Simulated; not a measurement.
# How the atoms sit in TlNiF₃

TlNiF₃ in the cubic space group Pm3̄m; a = 3.992 Å. The picture shows the structure after relaxing cell and atoms with LDA.

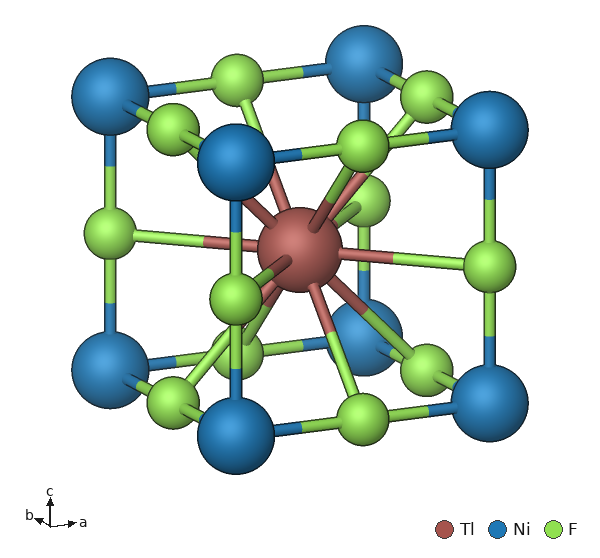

An atom on a face belongs half to this cell, one on an edge a quarter and one at a corner an eighth, since the neighbouring cells share it. That gives:

| element | place | drawn | share of each | atoms |
| --- | --- | --- | --- | --- |
| Tl | inside | 1 | 1 | 1 |
| Ni | at a corner | 8 | 1/8 | 1 |
| F | on an edge | 12 | 1/4 | 3 |

So the cell holds 1 Tl, 1 Ni and 3 F, which is one formula unit of TlNiF₃.

Its volume is 63.60 Å³ and the atoms in it weigh 320.07 u, so the density is 320.07 × 1.6605 / 63.60 = 8.36 g/cm³.

The run says nothing on whether this crystal structure is the stable one.

Measured cost: 10 s on 4 threads of Arm Neoverse V2, shared host (cell relaxation, LDA, spin-polarised, TlNiF3, 5 atoms, k-mesh 6×6×6, cutoff 420 eV).
